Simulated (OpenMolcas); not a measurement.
## Multiconfigurational calculation, with input and output: Cr⁴⁺

System: Cr⁴⁺, among 4 point charges of −2.5 e at 2.11 Å, tetrahedron (Td), whose field is part of the energies.
Method: state-averaged CASSCF, active space 2 electrons in the shell 3d, basis ANO-RCC-VDZP, DKH2 scalar Hamiltonian, spin-orbit coupling by RASSI with atomic mean-field integrals (OpenMolcas).

**Input file**
```
&GATEWAY
Coord
1

Cr 0.0 0.0 0.0
Basis=ANO-RCC-VDZP
Group=NoSym
NoMove
AngMom=0.0 0.0 0.0
AMFI
XField
4 Angstrom 0
1.218209 1.218209 1.218209 -2.500000
1.218209 -1.218209 -1.218209 -2.500000
-1.218209 1.218209 -1.218209 -2.500000
-1.218209 -1.218209 1.218209 -2.500000
&SEWARD
&RASSCF
FileOrb=start.orb
Symmetry=1
Spin=3
nActEl=2 0 0
Inactive=9
Ras2=5
CIRoot=10 10 1
SDav=10
CIMx=300
Iter=120 100
PrWF=0.3
OrbListing=Nothing
MaxOrb=0
>>> COPY $Project.JobIph JOB001
&RASSCF
FileOrb=start.orb
Symmetry=1
Spin=1
nActEl=2 0 0
Inactive=9
Ras2=5
CIRoot=15 15 1
SDav=15
CIMx=300
Iter=120 100
PrWF=0.3
OrbListing=Nothing
MaxOrb=0
>>> COPY $Project.JobIph JOB002
&RASSI
NrOfJobIphs=2 10 15
1 2 3 4 5 6 7 8 9 10
1 2 3 4 5 6 7 8 9 10 11 12 13 14 15
IphNames
JOB001
JOB002
EJob
SpinOrbit
DIPRint=1.0
SOCoupling=1000.0
Subsets=2
Property=9
'ANGMOM' 1 'ANGMOM' 2 'ANGMOM' 3 'MLTPL  1' 1 'MLTPL  1' 2 'MLTPL  1' 3
'AMFI' 1 'AMFI' 2 'AMFI' 3
SOProperty=3
'ANGMOM' 1 'ANGMOM' 2 'ANGMOM' 3
```

The file start.orb holds starting orbitals from an earlier step. A driver script formed the levels outside the program, from RASSI's spin-orbit matrix and the active-space energies, averaged over the components of each term or state.

Launched with:
```bash
OMP_NUM_THREADS=1 MOLCAS_MEM=1689 MOLCAS_PROJECT=a pymolcas a.inp > a.log  # once for each step of the input, in one work folder
```

**The program's output (extracts)**
```
--- SEWARD ---
Basis set label: CR.ANO-RCC...5S4P2D1F.

      Electronic valence basis set:
      ------------------
      Associated Effective Charge  24.000000 au
      Associated Actual Charge     24.000000 au
      Nuclear Model: Point charge

      Shell  nPrim  nBasis  Cartesian Spherical Contaminant
         s      21       5        X
         p      15       4        X
         d      10       2                 X
         f       6       1                 X
                  Relativistic Douglas-Kroll-Hess integrals:
                    - DKH order of Hamiltonian: 2
                    - DKH order of Properties : 0
                  Atomic mean-field integrals
--- RASSCF ---
Wave function specifications:
      -----------------------------

      Number of closed shell electrons          18
      Number of electrons in active shells       2
      Max number of holes in RAS1 space          0
      Max nr of electrons in RAS3 space          0
      Number of inactive orbitals                9
      Number of active orbitals                  5
      Number of secondary orbitals              20
      Spin quantum number                      1.0
      State symmetry                             1
Orbital specifications:
      -----------------------

      Symmetry species                           1
                                                 a
      Frozen orbitals                            0
      Inactive orbitals                          9
      Active orbitals                            5
      RAS1 orbitals                              0
      RAS2 orbitals                              5
      RAS3 orbitals                              0
      Secondary orbitals                        20
      Deleted orbitals                           0
      Number of basis functions                 34
      Number of CSFs                            10
      Number of root(s) required                10
      Iter CI   SX   CI       RASSCF       Energy    max ROT     max BLB   max BLB  Level Ln srch  Step   QN
          iter iter root      energy       change     param      element    value   shift minimum  type update
 Nr of preliminary CI iterations:   1
      Total energies have been shifted. Add                -1000.00 au
        1   1    7    0   -55.55573340    0.00E+00  -2.89E-01*   8  21 1 -5.93E-01*  0.00   0.00    SX    NO
        2   1    7    0   -55.99336845   -4.38E-01*  3.24E-02    7  20 1  1.76E-01*  0.03   0.00    SX    NO
        3   1    6    0   -56.00463152   -1.13E-02*  2.51E-02    7  20 1 -2.93E-02*  0.00   0.00    SX    NO
        4   1    6    0   -56.00572403   -1.09E-03*  1.18E-02    9  22 1  1.57E-02*  0.00   0.00    SX    NO
        5   1    6    0   -56.00594131   -2.17E-04* -5.58E-03    8  21 1 -7.11E-03*  0.00   0.65    QN   YES
        6   1    5    0   -56.00603511   -9.38E-05* -5.61E-04    9  22 1 -5.33E-04*  0.00   1.02    QN   YES
        7   1    5    0   -56.00603555   -4.42E-07*  2.30E-04    9  22 1  2.35E-04*  0.00   0.68    QN   YES
        8   1    4    0   -56.00603569   -1.39E-07* -4.73E-06    9  10 1  1.84E-05   0.00   1.01    QN   YES
        9   1    3    0   -56.00603569   -3.63E-10   2.13E-06    7  11 1  5.71E-06   0.00   1.42    QN   YES
      Convergence after  9 iterations
       10   1    3    0   -56.00603569   -3.68E-11   2.13E-06    6  16 1 -5.76E-08   0.00   1.42    QN   YES
      Natural orbitals and occupation numbers for root  1
      sym 1:   0.000000   0.000000   1.000000   0.000000   1.000000
      Natural orbitals and occupation numbers for root  2
      sym 1:  -0.000000   0.760705   0.760705   0.239295   0.239295
      Natural orbitals and occupation numbers for root  3
      sym 1:   0.223772   0.776228   0.223772   0.000000   0.776228
::    RASSCF root number  1 Total energy:  -1056.03898691
::    RASSCF root number  2 Total energy:  -1056.03327775
::    RASSCF root number  3 Total energy:  -1056.03327775
::    RASSCF root number  4 Total energy:  -1056.03327775
::    RASSCF root number  5 Total energy:  -1056.02874216
::    RASSCF root number  6 Total energy:  -1056.02874216
::    RASSCF root number  7 Total energy:  -1056.02874216
::    RASSCF root number  8 Total energy:  -1055.94510343
::    RASSCF root number  9 Total energy:  -1055.94510343
::    RASSCF root number 10 Total energy:  -1055.94510343
--- RASSCF ---
Wave function specifications:
      -----------------------------

      Number of closed shell electrons          18
      Number of electrons in active shells       2
      Max number of holes in RAS1 space          0
      Max nr of electrons in RAS3 space          0
      Number of inactive orbitals                9
      Number of active orbitals                  5
      Number of secondary orbitals              20
      Spin quantum number                      0.0
      State symmetry                             1
Orbital specifications:
      -----------------------

      Symmetry species                           1
                                                 a
      Frozen orbitals                            0
      Inactive orbitals                          9
      Active orbitals                            5
      RAS1 orbitals                              0
      RAS2 orbitals                              5
      RAS3 orbitals                              0
      Secondary orbitals                        20
      Deleted orbitals                           0
      Number of basis functions                 34
      Number of CSFs                            15
      Number of root(s) required                15
      Iter CI   SX   CI       RASSCF       Energy    max ROT     max BLB   max BLB  Level Ln srch  Step   QN
          iter iter root      energy       change     param      element    value   shift minimum  type update
 Nr of preliminary CI iterations:   1
      Total energies have been shifted. Add                -1000.00 au
        1   1    6    0   -55.92111657    0.00E+00  -1.74E-02   14  27 1 -8.27E-03*  0.00   0.00    SX    NO
        2   1    6    0   -55.92166171   -5.45E-04* -5.11E-03    7  20 1 -8.93E-03*  0.00   0.00    SX    NO
        3   1    6    0   -55.92172480   -6.31E-05*  2.37E-03    7  20 1  3.65E-03*  0.00   0.00    SX    NO
        4   1    6    0   -55.92173843   -1.36E-05*  1.43E-03    7  20 1 -1.69E-03*  0.00   0.00    SX    NO
        5   1    5    0   -55.92174179   -3.36E-06*  5.51E-04    7  20 1  8.00E-04*  0.00   0.66    QN   YES
        6   1    4    0   -55.92174300   -1.21E-06* -2.62E-05    7  20 1  2.26E-05   0.00   1.00    QN   YES
        7   1    4    0   -55.92174300   -1.05E-09   7.43E-06    7  20 1 -9.69E-06   0.00   0.71    QN   YES
      Convergence after  7 iterations
        8   1    4    0   -55.92174300   -2.22E-10   7.43E-06    8  13 1 -3.31E-07   0.00   0.71    QN   YES
      Natural orbitals and occupation numbers for root  1
      sym 1:   0.235910   0.010203   0.704826   0.704826   0.344236
      Natural orbitals and occupation numbers for root  2
      sym 1:   0.049330   0.157656   0.704826   0.704826   0.383363
      Natural orbitals and occupation numbers for root  3
      sym 1:   0.503073   0.315753   0.607580   0.520739   0.052855
::    RASSCF root number  1 Total energy:  -1055.96239658
::    RASSCF root number  2 Total energy:  -1055.96239658
::    RASSCF root number  3 Total energy:  -1055.95821352
::    RASSCF root number  4 Total energy:  -1055.95821352
::    RASSCF root number  5 Total energy:  -1055.95821352
::    RASSCF root number  6 Total energy:  -1055.92212755
::    RASSCF root number  7 Total energy:  -1055.92066762
::    RASSCF root number  8 Total energy:  -1055.92066762
::    RASSCF root number  9 Total energy:  -1055.92066762
::    RASSCF root number 10 Total energy:  -1055.91893819
::    RASSCF root number 11 Total energy:  -1055.91893819
::    RASSCF root number 12 Total energy:  -1055.91684035
::    RASSCF root number 13 Total energy:  -1055.91684035
::    RASSCF root number 14 Total energy:  -1055.91684035
::    RASSCF root number 15 Total energy:  -1055.75418349
--- RASSI ---
SPIN-FREE ENERGIES:
  (Shifted by EMIN (a.u.) =      -1056.0389869080)

 SF State       Relative EMIN(au)   Rel lowest level(eV)    D:o, cm**(-1)      L_eff

     1             0.0000000000        0.0000000000              0.0000         3.0
     2             0.0057091549        0.1553540202           1253.0147         3.0
     3             0.0057091549        0.1553540202           1253.0147         3.0
     4             0.0057091549        0.1553540202           1253.0147         3.0
     5             0.0102447464        0.2787737500           2248.4619         3.0
     6             0.0102447464        0.2787737500           2248.4619         3.0
     7             0.0102447464        0.2787737500           2248.4619         3.0
    11             0.0765903322        2.0841291110          16809.6349         2.1
    12             0.0765903322        2.0841291110          16809.6349         2.1
    13             0.0807733882        2.1979558646          17727.7096         2.0
    14             0.0807733882        2.1979558646          17727.7096         2.0
    15             0.0807733882        2.1979558646          17727.7096         2.0
    10             0.0938834783        2.5546995908          20605.0418         1.0
     8             0.0938834783        2.5546995908          20605.0418         1.0
     9             0.0938834783        2.5546995908          20605.0418         1.0
    16             0.1168593557        3.1799050635          25647.6640         4.0
    17             0.1183192917        3.2196319467          25968.0829         4.0
    18             0.1183192917        3.2196319467          25968.0829         4.0
    19             0.1183192917        3.2196319467          25968.0829         4.0
    20             0.1200487182        3.2666920399          26347.6482         4.0
    21             0.1200487182        3.2666920399          26347.6482         4.0
    22             0.1221465622        3.3237772821          26808.0717         4.0
    23             0.1221465622        3.3237772821          26808.0717         4.0
    24             0.1221465622        3.3237772821          26808.0717         4.0
    25             0.2848034197        7.7498958568          62507.1255         0.0
     Dipole printing threshold changed to   1.00000000E+00

++ Dipole transition strengths (spin-free states):
   -----------------------------------------------
     for osc. strength at least  1.00000000E+00

  ( Max oscillator strength is only    2.8833920132464543E-006 )
--
Eigenvalues of complex Hamiltonian:
   -----------------------------------
  (Shifted by EMIN (a.u.) =      -1056.0389869080)

 SO State       Relative EMIN(au)   Rel lowest level(eV)    D:o, cm**(-1)     J-value

     1            -0.0008470511        0.0000000000              0.0000         2.2
     2            -0.0008470511        0.0000000000              0.0000         2.1
     3            -0.0008470511        0.0000000000              0.0000         2.2
     4             0.0045293466        0.1462992352           1179.9829         2.0
     5             0.0045293466        0.1462992352           1179.9829         1.7
     6             0.0049367165        0.1573843350           1269.3903         2.4
     7             0.0055129144        0.1730634780           1395.8511         2.5
     8             0.0055129144        0.1730634780           1395.8511         2.5
     9             0.0055129144        0.1730634780           1395.8511         2.6
    10             0.0057001436        0.1781582450           1436.9432         2.8
    11             0.0057001436        0.1781582450           1436.9432         2.4
    12             0.0057001436        0.1781582450           1436.9432         2.4
    13             0.0096549991        0.2857753446           2304.9336         2.6
    14             0.0096549991        0.2857753446           2304.9336         2.7
    15             0.0096549991        0.2857753446           2304.9336         2.6
    16             0.0105510365        0.3101577640           2501.5911         2.7
    17             0.0105510365        0.3101577640           2501.5911         3.3
    18             0.0117749254        0.3434614786           2770.2036         3.5
    19             0.0117749254        0.3434614786           2770.2036         3.5
    20             0.0117749254        0.3434614786           2770.2036         1.9
    21             0.0125356439        0.3641616829           2937.1621         3.2
    22             0.0764184461        2.1025012887          16957.8165         1.2
    23             0.0764184461        2.1025012887          16957.8165         1.9
    24             0.0804873300        2.2132212606          17850.8333         1.5
    25             0.0804873300        2.2132212606          17850.8333         1.6
    26             0.0804873300        2.2132212606          17850.8333         1.6
    27             0.0922692630        2.5338239879          20436.6687         0.0
    28             0.0931129219        2.5567811158          20621.8304         0.9
    29             0.0931129219        2.5567811158          20621.8304         0.7
    30             0.0931129219        2.5567811158          20621.8304         0.7
    31             0.0949037823        2.6055129119          21014.8789         1.9
    32             0.0949037823        2.6055129119          21014.8789         1.1
    33             0.0950089117        2.6083736282          21037.9521         1.8
    34             0.0950089117        2.6083736282          21037.9521         1.0
    35             0.0950089117        2.6083736282          21037.9521         1.8
    36             0.1168822545        3.2035776066          25838.5959         3.2
    37             0.1183411188        3.2432753272          26158.7797         3.7
    38             0.1183411188        3.2432753272          26158.7797         3.5
    39             0.1183411188        3.2432753272          26158.7797         2.2
    40             0.1200738184        3.2904244859          26539.0633         3.4
    41             0.1200738184        3.2904244859          26539.0633         2.9
Weights of the five most important spin-orbit-free states for each spin-orbit state.

 SO State  Total energy (au)           Spin-free states, spin, and weights
 -------------------------------------------------------------------------------------------------------
    1        -0.000847       1 1.0  0.8746    4 1.0  0.0573    3 1.0  0.0395    2 1.0  0.0250    7 1.0  0.0015
    2        -0.000847       1 1.0  0.8746    4 1.0  0.0562    2 1.0  0.0437    3 1.0  0.0220    7 1.0  0.0013
    3        -0.000847       1 1.0  0.8746    3 1.0  0.0604    2 1.0  0.0531    4 1.0  0.0084    5 1.0  0.0015
    4         0.004529       4 1.0  0.4742    3 1.0  0.1409    6 1.0  0.1343    2 1.0  0.1314    5 1.0  0.0965
    5         0.004529       2 1.0  0.3663    3 1.0  0.3568    7 1.0  0.1467    5 1.0  0.0719    6 1.0  0.0340
    6         0.004937       4 1.0  0.3333    3 1.0  0.3333    2 1.0  0.3333    5 1.0  0.0000    6 1.0  0.0000
    7         0.005513       4 1.0  0.3726    2 1.0  0.3454    1 1.0  0.1187    6 1.0  0.0662    7 1.0  0.0605
    8         0.005513       3 1.0  0.3730    2 1.0  0.3697    1 1.0  0.1187    6 1.0  0.0663    5 1.0  0.0626
    9         0.005513       4 1.0  0.3701    3 1.0  0.3450    1 1.0  0.1187    7 1.0  0.0684    5 1.0  0.0642
   10         0.005700       4 1.0  0.4540    3 1.0  0.4320    2 1.0  0.0502    5 1.0  0.0318    7 1.0  0.0314
   11         0.005700       4 1.0  0.4762    2 1.0  0.4123    3 1.0  0.0477    6 1.0  0.0319    7 1.0  0.0291
   12         0.005700       2 1.0  0.4737    3 1.0  0.4565    6 1.0  0.0313    5 1.0  0.0292    4 1.0  0.0060
```

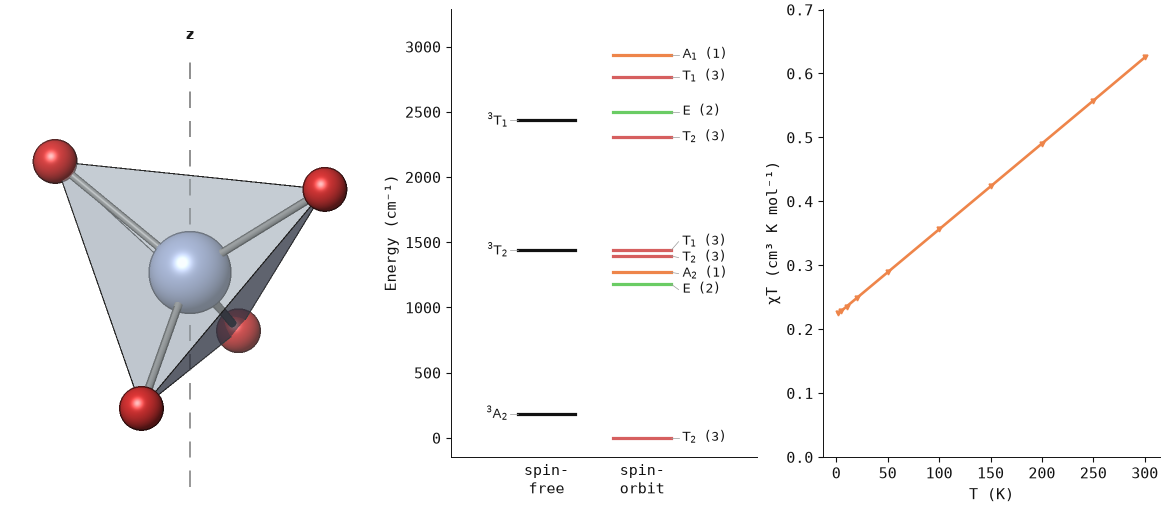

Figure 1. Cr⁴⁺ (3d²) among 4 point charges of −2.5 e at 2.11 Å, arranged as: tetrahedron (Td), with its levels and susceptibility. Labels give the representation in O, Td, D4 or D3 as the site allows (double group for half-integer spin) where it could be assigned and, in brackets, the degeneracy; spin-free states, where drawn, share the zero of the spin-orbit levels. Powder susceptibility by Van Vleck's formula. The ground level is T₂, 3-fold degenerate, 100 % from states of spin multiplicity 3. The next level lies at 1,180 cm⁻¹ (E). The lowest spin-free state is ³A₂, from the free-ion F term; of the same spin there follow at 1,250 cm⁻¹ (³T₂) and 2,250 cm⁻¹ (³T₁) above it. A ligand-field fit to the spin-free states gives |10Dq| = 1,290 cm⁻¹, B = 1,270 and C = 4,770 cm⁻¹ (rms misfit 40 cm⁻¹). χT is 0.225 cm³ K mol⁻¹ at 2 K and 0.625 at 300 K, an effective moment of 2.24 μB.

**Results in brief**

| quantity | value |
| --- | --- |
| outcome | converged |
| energy of the lowest spin-free term | −1056.03899 hartree |
| energy of the lowest spin-orbit level | −1056.03983 hartree |
| largest spread among components of a term | 0.0 cm⁻¹ |
| hardware | 1 thread of Arm Neoverse V1, 24 GiB of memory available, shared host |
| wall time | 5.5 s |

**Remarks**

Without dynamic correlation the splittings between terms come out too large, often by 20 to 50 %. Limits: point charges lack covalency, field too small at true ligand charges.
